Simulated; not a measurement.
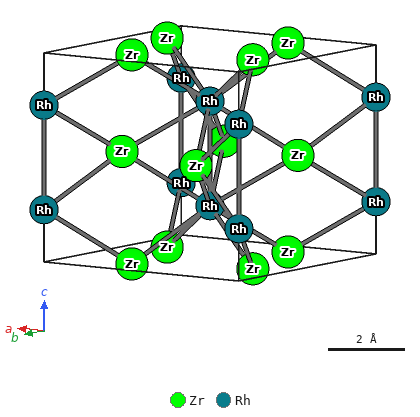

*The input geometry (ball-and-stick view of the cell of the calculation, seen at an oblique angle). An atom can appear more than once, as a periodic image.*

**Geometry relaxation of Zr2Rh (part 1 of 2)**

Zr2Rh (I4/mcm, 12 atoms in the cell), computed with DFT PBEsol, scalar-relativistic, plane waves, PAW, no spin polarisation.

The structure derives from an entry of the Crystallography Open Database. It belongs to a series of runs on one base structure; here: biaxial strain in the a-b plane, c and atoms relaxed: -2.0 %.

### Input file
```yaml
crystal:
  lattice:
    - [6.322793093, 0.0, 0.0]
    - [0.0, 6.322793093, 0.0]
    - [0.0, 0.0, 5.6004476023]
  atoms:
    - { symbol: Zr, position: [0.1644403741, 0.6644403741, 0.0] }
    - { symbol: Zr, position: [0.3355596259, 0.1644403741, 0.0] }
    - { symbol: Zr, position: [0.3355596259, 0.8355596259, 0.5] }
    - { symbol: Zr, position: [0.1644403741, 0.3355596259, 0.5] }
    - { symbol: Zr, position: [0.6644403741, 0.1644403741, 0.5] }
    - { symbol: Zr, position: [0.8355596259, 0.6644403741, 0.5] }
    - { symbol: Zr, position: [0.8355596259, 0.3355596259, 0.0] }
    - { symbol: Zr, position: [0.6644403741, 0.8355596259, 0.0] }
    - { symbol: Rh, position: [0.0, 0.0, 0.25] }
    - { symbol: Rh, position: [0.0, 0.0, 0.75] }
    - { symbol: Rh, position: [0.5, 0.5, 0.75] }
    - { symbol: Rh, position: [0.5, 0.5, 0.25] }
basis:
  ecutwfc: 420
kpoints:
  mp_grid: { grid: [6, 6, 6] }
hamiltonian:
  xc: pbesol
scf:
  occupations: { method: gaussian, width: 0.1 }
output:
  forces: true
  stress: true
  eigenvalues: true
relax:
  adjacent_minimum: "off"
  f_tol: 0.008
  max_steps: 40
  cell: { stress_tol: 0.015, fix: [a, b, gamma] }
```

Run on 1 thread of Arm Neoverse V1, 24 GiB of memory available, shared host.

Run as:
```bash
dft run input.yaml --threads 1 --pin off --max-ram 2560MiB --backend cpu --events-out ev --progress --plain --runs-dir out
```

### Log
```
Engine: dft, aarch64-unknown-linux-gnu
Pseudopotentials: kind: paw
Pseudopotential: Zr, paw, valence charge 12, recommended cutoff 420 eV (normal), Zr.paw
Pseudopotential: Rh, paw, valence charge 17, recommended cutoff 420 eV (normal), Rh.paw
Functional definition: PBEsol
  exchange = pbesol_x
  correlation = pbesol_c
Crystal: 12 atoms, lattice volume = 223.893 Å³
Basis set: ecut = 420 eV, 4399 PW (Γ), exchange–correlation on 90×90×80 points (8 copies of the dense FFT grid, shifted against one another)
Bands: 99, of which v1, the nominal top of the filled ones, is band 82 counted from 1 (81 counted from 0)
Symmetry: 32 space group operations
Space group: I4/mcm (ITA 140), of the structure as read, at distance tolerance 6.1e-5 Å
k-points: 40 of 216
Non-local potential: Zr, projectors of the file, l = 0: 3, l = 1: 2, l = 2: 2, l = 3: 2
Non-local potential: Rh, projectors of the file, l = 0: 3, l = 1: 2, l = 2: 2, l = 3: 1
PAW form: soft (Blöchl's): semilocal exchange-correlation on the pseudo side does not see the compensation charge
PAW frozen core: Zr, regenerated for the run's functional, and the local potential with it (the file was generated under x = pbe(κ = 0.804, μ = 0.2195149727645171), c = pbe(β = 0.06672455060314922))
PAW frozen core: Rh, regenerated for the run's functional, and the local potential with it (the file was generated under x = pbe(κ = 0.804, μ = 0.2195149727645171), c = pbe(β = 0.06672455060314922))
PAW one-centre angular grid: Zr, 590 points (default); XC on 64 Gauss nodes
PAW one-centre angular grid: Rh, 590 points (default); XC on 64 Gauss nodes
Initial density: superposition of atomic densities (neutral atoms: chi_scale 0, normalization atom), corrected by the library's trained network
Initial wavefunctions: pseudopotential atomic-orbital guess
Functional: x = pbesol(κ = 0.804, μ = 0.12345679012345678), c = pbesol(β = 0.046)
SCF iter   1: F=—  HF=-58390.742599 eV  |F-HF|=—  |Δ(HF+E_count)|=         —  Δρ=6.12e-3  dr2=5.02e-2  ethr=1.77e-3  ⟨swp⟩=4.3  Hψ=12396  notcnv=0
preconditioner: auto → Kerker (q_TF=auto, 2.590 Å⁻¹)  [metal: Δε(μ)=0.017 eV  Ē_g=4.121 eV  σ=0.100 eV  W_gap=0.10  n_scr=72 (ndim 8)  ℏωp=20.5 eV  f_vac=0.000  D(μ)=13.88/eV (n_scr^D=152)]
SCF iter   2: F=—  HF=-58390.739139 eV  |F-HF|=—  |Δ(HF+E_count)|=   3.46e-3  Δρ=3.11e-3  dr2=1.05e-2  ethr=3.06e-5  ⟨swp⟩=2.0  Hψ=5291  notcnv=0
SCF iter   3: F=—  HF=-58390.738240 eV  |F-HF|=—  |Δ(HF+E_count)|=   8.98e-4  Δρ=6.14e-4  dr2=6.53e-4  ethr=6.39e-6  ⟨swp⟩=2.0  Hψ=4813  notcnv=0
SCF iter   4: F=—  HF=-58390.738237 eV  |F-HF|=—  |Δ(HF+E_count)|=   3.34e-6  Δρ=1.84e-4  dr2=8.12e-5  ethr=3.98e-7  ⟨swp⟩=2.0  Hψ=4954  notcnv=0
SCF iter   5: F=—  HF=-58390.737935 eV  |F-HF|=—  |Δ(HF+E_count)|=   3.02e-4  Δρ=2.74e-5  dr2=1.62e-6  ethr=4.95e-8  ⟨swp⟩=2.0  Hψ=4734  notcnv=0
SCF iter   6: F=—  HF=-58390.737934 eV  |F-HF|=—  |Δ(HF+E_count)|=   2.77e-7  Δρ=6.94e-6  dr2=1.33e-7  ethr=9.91e-10  ⟨swp⟩=2.5  Hψ=6333  notcnv=0
SCF iter   7: F=-58390.737934 eV  HF=-58390.737934 eV  |F-HF|=1.99e-9  |Δ(HF+E_count)|=   1.87e-8  Δρ=1.13e-6  dr2=3.32e-9  ethr=6.10e-11  ⟨swp⟩=7.5  Hψ=12744  notcnv=0
SCF 1 converged in 7 iterations: F = -58390.737934 eV  dr2 = 3.32e-9
  greatest PAW one-centre occupation: 1.000 electrons in one spin orbital (limit 2), on the Rh atom at site 11 (counted from 0), in its partial waves of l = 0
relax step   1: F+E_penalty+E_count = -58390.73793447 eV  Δ(F+E_penalty+E_count) = +0.000e0 eV  max|allowed force component| = 3.704e-2 eV/Å  Δτ_max = 0.0000 Å  P = +4.797 GPa  Ω = 223.893 Å³  fix = [a, b, gamma]  reactions: a +6.072, b +6.072 GPa  (7 SCF iters, dr2 threshold 1.00e-7 eV, accepted)
Crystal: 12 atoms, lattice volume = 229.765 Å³
Basis set: ecut = 420 eV, 4543 PW (Γ), exchange–correlation on 90×90×80 points (8 copies of the dense FFT grid, shifted against one another)
Initial density: handed on by an earlier stage of this run
Initial wavefunctions: those handed on with the density
iter 1 solved again at ethr=1.15e-4 eV; its pass at ethr=3.10e-3 eV (dr2=1.89e-1 eV) is discarded
SCF iter   1: F=—  HF=-58390.723322 eV  |F-HF|=—  |Δ(HF+E_count)|=         —  Δρ=6.96e-3  dr2=1.91e-1  ethr=1.15e-4  ⟨swp⟩=1.0  Hψ=17749  notcnv=0
preconditioner: auto → Kerker (q_TF=auto, 2.579 Å⁻¹)  [metal: Δε(μ)=0.007 eV  Ē_g=4.058 eV  σ=0.100 eV  W_gap=0.04  n_scr=72 (ndim 8)  ℏωp=20.2 eV  f_vac=0.000  D(μ)=14.26/eV (n_scr^D=154)]
SCF iter   2: F=—  HF=-58390.703136 eV  |F-HF|=—  |Δ(HF+E_count)|=   2.02e-2  Δρ=2.78e-3  dr2=3.38e-2  ethr=1.15e-4  ⟨swp⟩=1.4  Hψ=4005  notcnv=0
SCF iter   3: F=—  HF=-58390.698742 eV  |F-HF|=—  |Δ(HF+E_count)|=   4.39e-3  Δρ=6.79e-4  dr2=1.47e-3  ethr=2.06e-5  ⟨swp⟩=2.0  Hψ=4535  notcnv=0
SCF iter   4: F=—  HF=-58390.698399 eV  |F-HF|=—  |Δ(HF+E_count)|=   3.44e-4  Δρ=1.29e-4  dr2=6.59e-5  ethr=8.98e-7  ⟨swp⟩=2.0  Hψ=5405  notcnv=0
SCF iter   5: F=—  HF=-58390.698092 eV  |F-HF|=—  |Δ(HF+E_count)|=   3.07e-4  Δρ=2.56e-5  dr2=1.71e-6  ethr=4.02e-8  ⟨swp⟩=2.1  Hψ=5155  notcnv=0
SCF iter   6: F=-58390.698091 eV  HF=-58390.698091 eV  |F-HF|=4.77e-8  |Δ(HF+E_count)|=   3.44e-7  Δρ=5.98e-6  dr2=8.21e-8  ethr=7.32e-10  ⟨swp⟩=6.0  Hψ=14170  notcnv=0
SCF 2 converged in 6 iterations: F = -58390.698091 eV  dr2 = 8.21e-8
relax step   2: F+E_penalty+E_count = -58390.69809122 eV  Δ(F+E_penalty+E_count) = +3.984e-2 eV  max|allowed force component| = 1.338e-1 eV/Å  Δτ_max = 0.0059 Å  P = +0.699 GPa  Ω = 229.765 Å³  energy of the carried Pulay correction = -1.566e-3 eV  fix = [a, b, gamma]  (6 SCF iters, dr2 threshold 1.20e-6 eV, rejected (line search))
Crystal: 12 atoms, lattice volume = 226.288 Å³
Basis set: ecut = 420 eV, 4463 PW (Γ), exchange–correlation on 90×90×80 points (8 copies of the dense FFT grid, shifted against one another)
iter 1 solved again at ethr=3.71e-5 eV; its pass at ethr=3.10e-3 eV (dr2=6.08e-2 eV) is discarded
SCF iter   1: F=—  HF=-58390.760440 eV  |F-HF|=—  |Δ(HF+E_count)|=         —  Δρ=4.05e-3  dr2=5.36e-2  ethr=3.71e-5  ⟨swp⟩=1.1  Hψ=17687  notcnv=0
preconditioner: auto → Kerker (q_TF=auto, 2.586 Å⁻¹)  [metal: Δε(μ)=0.011 eV  Ē_g=4.073 eV  σ=0.100 eV  W_gap=0.06  n_scr=72 (ndim 8)  ℏωp=20.4 eV  f_vac=0.000  D(μ)=13.83/eV (n_scr^D=136)]
SCF iter   2: F=—  HF=-58390.753842 eV  |F-HF|=—  |Δ(HF+E_count)|=   6.60e-3  Δρ=1.59e-3  dr2=8.21e-3  ethr=3.27e-5  ⟨swp⟩=1.6  Hψ=4064  notcnv=0
SCF iter   3: F=—  HF=-58390.752442 eV  |F-HF|=—  |Δ(HF+E_count)|=   1.40e-3  Δρ=3.72e-4  dr2=3.35e-4  ethr=5.01e-6  ⟨swp⟩=2.0  Hψ=4552  notcnv=0
SCF iter   4: F=—  HF=-58390.752359 eV  |F-HF|=—  |Δ(HF+E_count)|=   8.26e-5  Δρ=5.63e-5  dr2=6.82e-6  ethr=2.04e-7  ⟨swp⟩=2.3  Hψ=5571  notcnv=0
SCF iter   5: F=—  HF=-58390.752062 eV  |F-HF|=—  |Δ(HF+E_count)|=   2.98e-4  Δρ=1.74e-5  dr2=8.91e-7  ethr=4.16e-9  ⟨swp⟩=2.0  Hψ=7147  notcnv=0
SCF iter   6: F=—  HF=-58390.752062 eV  |F-HF|=—  |Δ(HF+E_count)|=   1.25e-7  Δρ=4.26e-6  dr2=3.98e-8  ethr=5.43e-10  ⟨swp⟩=2.0  Hψ=5039  notcnv=0
SCF iter   7: F=—  HF=-58390.752062 eV  |F-HF|=—  |Δ(HF+E_count)|=   5.67e-9  Δρ=4.73e-7  dr2=6.80e-10  ethr=2.42e-11  ⟨swp⟩=2.0  Hψ=5182  notcnv=0
SCF iter   8: F=—  HF=-58390.752062 eV  |F-HF|=—  |Δ(HF+E_count)|=  1.89e-10  Δρ=1.03e-7  dr2=2.55e-11  ethr=1.00e-12  ⟨swp⟩=2.0  Hψ=4399  notcnv=0
SCF iter   9: F=-58390.752062 eV  HF=-58390.752062 eV  |F-HF|=1.46e-11  |Δ(HF+E_count)|=  2.91e-11  Δρ=2.90e-8  dr2=2.55e-12  ethr=1.00e-12  ⟨swp⟩=5.7  Hψ=15341  notcnv=0
SCF 3 converged in 9 iterations: F = -58390.752062 eV  dr2 = 2.55e-12
relax step   3: F+E_penalty+E_count = -58390.75206165 eV  Δ(F+E_penalty+E_count) = -1.413e-2 eV  max|allowed force component| = 6.847e-3 eV/Å  Δτ_max = 0.0045 Å  P = +3.229 GPa  Ω = 226.288 Å³  energy of the carried Pulay correction = -6.436e-4 eV  fix = [a, b, gamma]  reactions: a +4.898, b +4.898 GPa  (9 SCF iters, accepted)
Crystal: 12 atoms, lattice volume = 226.097 Å³
iter 1 solved again at ethr=6.91e-7 eV; its pass at ethr=3.10e-3 eV (dr2=1.13e-3 eV) is discarded
SCF iter   1: F=—  HF=-58390.752691 eV  |F-HF|=—  |Δ(HF+E_count)|=         —  Δρ=4.14e-4  dr2=1.12e-3  ethr=6.91e-7  ⟨swp⟩=2.9  Hψ=16094  notcnv=0
preconditioner: auto → Kerker (q_TF=auto, 2.586 Å⁻¹)  [metal: Δε(μ)=0.011 eV  Ē_g=4.086 eV  σ=0.100 eV  W_gap=0.06  n_scr=72 (ndim 8)  ℏωp=20.4 eV  f_vac=0.000  D(μ)=13.99/eV (n_scr^D=154)]
SCF iter   2: F=—  HF=-58390.752596 eV  |F-HF|=—  |Δ(HF+E_count)|=   9.53e-5  Δρ=2.10e-4  dr2=3.28e-4  ethr=6.84e-7  ⟨swp⟩=1.0  Hψ=3960  notcnv=0
SCF iter   3: F=—  HF=-58390.752511 eV  |F-HF|=—  |Δ(HF+E_count)|=   8.51e-5  Δρ=4.83e-5  dr2=1.67e-5  ethr=2.00e-7  ⟨swp⟩=1.8  Hψ=4164  notcnv=0
SCF iter   4: F=—  HF=-58390.752229 eV  |F-HF|=—  |Δ(HF+E_count)|=   2.82e-4  Δρ=1.28e-5  dr2=6.15e-7  ethr=1.02e-8  ⟨swp⟩=1.8  Hψ=4268  notcnv=0
SCF iter   5: F=—  HF=-58390.752229 eV  |F-HF|=—  |Δ(HF+E_count)|=   1.90e-7  Δρ=4.25e-6  dr2=5.17e-8  ethr=3.75e-10  ⟨swp⟩=2.0  Hψ=5337  notcnv=0
SCF iter   6: F=-58390.752229 eV  HF=-58390.752229 eV  |F-HF|=2.76e-10  |Δ(HF+E_count)|=   1.51e-8  Δρ=5.80e-7  dr2=7.79e-10  ethr=1.76e-11  ⟨swp⟩=4.1  Hψ=13225  notcnv=0
SCF 4 converged in 6 iterations: F = -58390.752229 eV  dr2 = 7.79e-10
relax step   4: F+E_penalty+E_count = -58390.75222928 eV  Δ(F+E_penalty+E_count) = -1.676e-4 eV  max|allowed force component| = 3.789e-3 eV/Å  Δτ_max = 0.0025 Å  P = +3.296 GPa  Ω = 226.097 Å³  energy of the carried Pulay correction = -5.926e-4 eV  fix = [a, b, gamma]  reactions: a +4.952, b +4.952 GPa  (6 SCF iters, dr2 threshold 2.88e-8 eV, accepted)
Crystal: 12 atoms, lattice volume = 226.109 Å³
iter 1 solved again at ethr=2.65e-8 eV; its pass at ethr=3.10e-3 eV (dr2=4.35e-5 eV) is discarded
SCF iter   1: F=—  HF=-58390.752546 eV  |F-HF|=—  |Δ(HF+E_count)|=         —  Δρ=7.99e-5  dr2=4.25e-5  ethr=2.65e-8  ⟨swp⟩=2.0  Hψ=13367  notcnv=0
preconditioner: auto → Kerker (q_TF=auto, 2.586 Å⁻¹)  [metal: Δε(μ)=0.010 eV  Ē_g=4.089 eV  σ=0.100 eV  W_gap=0.06  n_scr=72 (ndim 8)  ℏωp=20.4 eV  f_vac=0.000  D(μ)=13.94/eV (n_scr^D=154)]
SCF iter   2: F=—  HF=-58390.752527 eV  |F-HF|=—  |Δ(HF+E_count)|=   1.90e-5  Δρ=4.64e-5  dr2=1.56e-5  ethr=2.59e-8  ⟨swp⟩=1.0  Hψ=3960  notcnv=0
SCF iter   3: F=—  HF=-58390.752514 eV  |F-HF|=—  |Δ(HF+E_count)|=   1.29e-5  Δρ=6.02e-6  dr2=1.68e-7  ethr=9.50e-9  ⟨swp⟩=2.0  Hψ=4503  notcnv=0
SCF iter   4: F=—  HF=-58390.752240 eV  |F-HF|=—  |Δ(HF+E_count)|=   2.75e-4  Δρ=1.81e-6  dr2=9.11e-9  ethr=1.02e-10  ⟨swp⟩=2.0  Hψ=5260  notcnv=0
iter 5 did not close the SCF: its close was put off for the readings that it lacked (scf_convergence_deferred on its scf_iter line)
SCF iter   5: F=-58390.752240 eV  HF=-58390.752240 eV  |F-HF|=1.31e-10  |Δ(HF+E_count)|=   2.71e-9  Δρ=3.18e-7  dr2=2.82e-10  ethr=5.56e-12  ⟨swp⟩=2.0  Hψ=5289  notcnv=0
SCF iter   6: F=-58390.752240 eV  HF=-58390.752240 eV  |F-HF|=0.00e0  |Δ(HF+E_count)|=  6.55e-11  Δρ=6.39e-8  dr2=7.93e-12  ethr=1.00e-12  ⟨swp⟩=2.1  Hψ=11401  notcnv=0
SCF 5 converged in 6 iterations: F = -58390.752240 eV  dr2 = 7.93e-12
relax step   5: F+E_penalty+E_count = -58390.75223965 eV  Δ(F+E_penalty+E_count) = -1.037e-5 eV  max|allowed force component| = 3.330e-6 eV/Å  Δτ_max = 0.0007 Å  P = +3.305 GPa  Ω = 226.109 Å³  energy of the carried Pulay correction = -5.958e-4 eV  fix = [a, b, gamma]  reactions: a +4.957, b +4.957 GPa  (6 SCF iters, dr2 threshold 5.78e-10 eV, accepted)
Initial wavefunctions: pseudopotential atomic-orbital guess (no wavefunctions were taken with the density)
iter 1 solved again at ethr=3.02e-7 eV; its pass at ethr=3.10e-3 eV (dr2=4.95e-4 eV) is discarded
SCF iter   1: F=—  HF=-58390.753157 eV  |F-HF|=—  |Δ(HF+E_count)|=         —  Δρ=1.23e-4  dr2=7.60e-7  ethr=3.02e-7  ⟨swp⟩=3.0  Hψ=21417  notcnv=0
preconditioner: auto → Kerker (q_TF=auto, 2.586 Å⁻¹)  [metal: Δε(μ)=0.010 eV  Ē_g=4.089 eV  σ=0.100 eV  W_gap=0.06  n_scr=72 (ndim 8)  ℏωp=20.4 eV  f_vac=0.000  D(μ)=13.95/eV (n_scr^D=154)]
SCF iter   2: F=—  HF=-58390.752869 eV  |F-HF|=—  |Δ(HF+E_count)|=   2.88e-4  Δρ=6.26e-5  dr2=1.95e-7  ethr=4.63e-10  ⟨swp⟩=2.0  Hψ=6807  notcnv=0
SCF iter   3: F=—  HF=-58390.752869 eV  |F-HF|=—  |Δ(HF+E_count)|=   1.93e-8  Δρ=5.32e-7  dr2=1.88e-10  ethr=1.19e-10  ⟨swp⟩=1.0  Hψ=3960  notcnv=0
SCF iter   4: F=—  HF=-58390.752869 eV  |F-HF|=—  |Δ(HF+E_count)|=  4.37e-11  Δρ=1.57e-7  dr2=3.95e-11  ethr=1.00e-12  ⟨swp⟩=1.2  Hψ=4167  notcnv=0
iter 5 did not close the SCF: its close was put off for the readings that it lacked (scf_convergence_deferred on its scf_iter line)
SCF iter   5: F=-58390.752869 eV  HF=-58390.752869 eV  |F-HF|=1.46e-11  |Δ(HF+E_count)|=    0.00e0  Δρ=6.42e-8  dr2=6.32e-12  ethr=1.00e-12  ⟨swp⟩=1.0  Hψ=3960  notcnv=0
iter 6 did not close the SCF: its close was put off for the readings that it lacked (scf_convergence_deferred on its scf_iter line)
SCF iter   6: F=-58390.752869 eV  HF=-58390.752869 eV  |F-HF|=7.28e-12  |Δ(HF+E_count)|=  7.28e-12  Δρ=1.82e-8  dr2=9.19e-13  ethr=1.00e-12  ⟨swp⟩=1.0  Hψ=3960  notcnv=0
iter 7 did not close the SCF: its close was put off for the readings that it lacked (scf_convergence_deferred on its scf_iter line)
SCF iter   7: F=-58390.752869 eV  HF=-58390.752869 eV  |F-HF|=7.28e-12  |Δ(HF+E_count)|=  7.28e-12  Δρ=2.92e-9  dr2=2.89e-14  ethr=1.00e-12  ⟨swp⟩=1.0  Hψ=3960  notcnv=0
iter 8 did not close the SCF: its close was put off for the readings that it lacked (scf_convergence_deferred on its scf_iter line)
SCF iter   8: F=-58390.752869 eV  HF=-58390.752869 eV  |F-HF|=1.46e-11  |Δ(HF+E_count)|=  1.46e-11  Δρ=6.65e-10  dr2=7.23e-16  ethr=1.00e-12  ⟨swp⟩=1.0  Hψ=3960  notcnv=0
SCF iter   9: F=-58390.752869 eV  HF=-58390.752869 eV  |F-HF|=1.46e-11  |Δ(HF+E_count)|=  1.46e-11  Δρ=1.30e-10  dr2=3.07e-17  ethr=1.00e-12  ⟨swp⟩=2.0  Hψ=10402  notcnv=0
SCF 6 converged in 9 iterations: F = -58390.752869 eV  dr2 = 3.07e-17
relax step   6: F+E_penalty+E_count = -58390.75286868 eV  Δ(F+E_penalty+E_count) = -6.290e-4 eV  max|allowed force component| = 3.183e-5 eV/Å  Δτ_max = 0.0000 Å  P = +3.306 GPa  Ω = 226.109 Å³  fix = [a, b, gamma]  reactions: a +4.956, b +4.956 GPa  stress off target by 4.88e-3 GPa on what of the cell is left free  SCF on the basis re-selected at this cell (its energy is not comparable with the rows above)  (9 SCF iters)
```

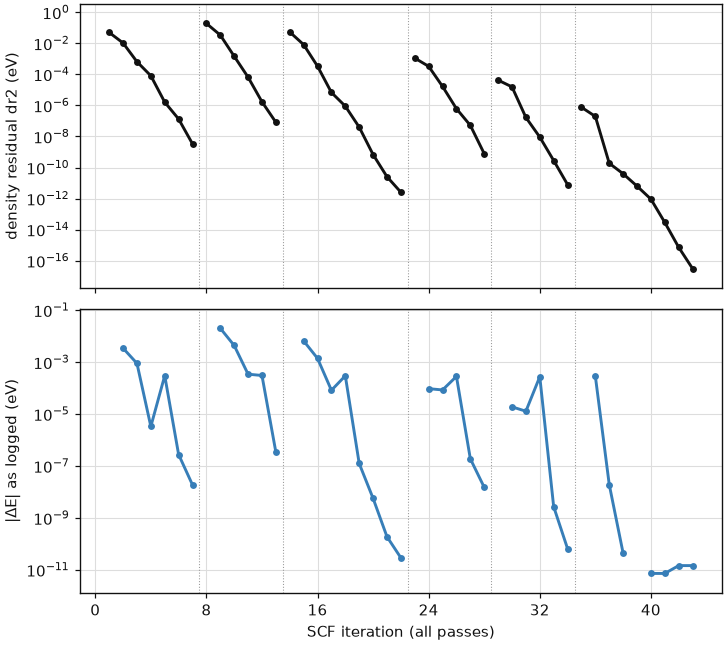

*Convergence of the self-consistent field: density residual dr2 and size of the energy change against the SCF iteration. The dotted lines part the SCF passes of the relaxation: geometry steps, rejected trials and re-solves on a re-selected basis.*

The 6 passes take 6 to 9 iterations each, 43 in all.

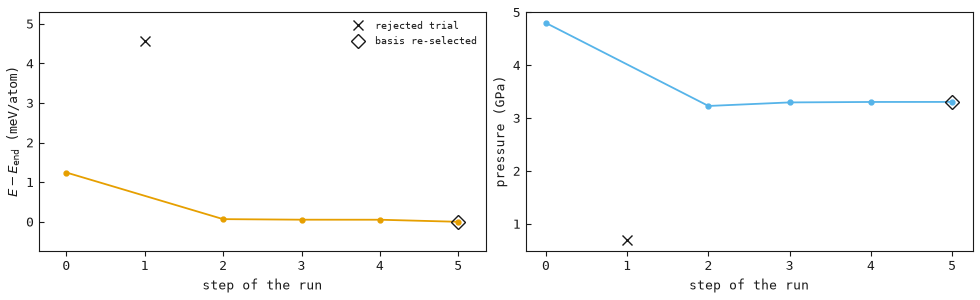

*Progress of the relaxation, step by step (the first geometry is step 0 here and step 1 in the log).*

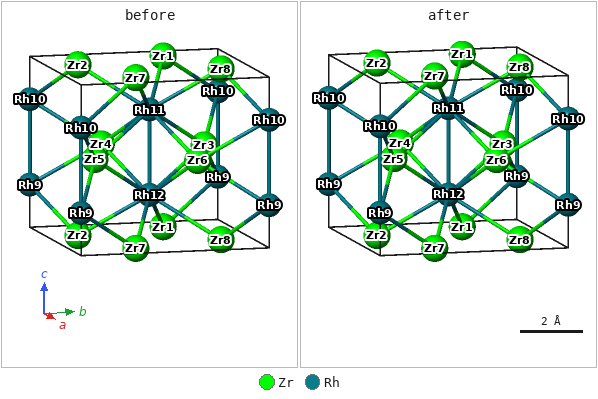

*Before (left) and after (right) the relaxation, at one scale (ball-and-stick view of the cell of the calculation, seen slightly off an axis).*

After 4 geometry steps the energy has fallen by 1.2 meV per atom. The largest force component goes from 0.037 to under 0.0001 eV/Å. Pressure: 4.80 GPa at the start and 3.31 GPa at the end. The line search rejected the trial step at point 1 (counted from 0) and went back. No atom moves by more than 0.005 Å relative to the cell. Cell: a = b stay at 6.323 Å, c 5.600 → 5.656 Å (+1.0 %). Volume +1.0 %. Among the contacts that change: Rh11–Rh12 2.800 → 2.828 Å, Zr1–Rh10 2.746 → 2.753 Å, Zr1–Zr7 2.941 → 2.946 Å. The space group stays I4/mcm (No. 140). A last SCF at the same geometry on a re-selected plane-wave basis shifts the energy by −0.1 meV per atom. (Atoms are counted from 1 in the order of the input.)

The PBEsol cell relaxation behind this (12 atoms in its input) took 6.1 min of wall time on one thread of Arm Neoverse V1. The machine was shared with other jobs. The program was a development build.
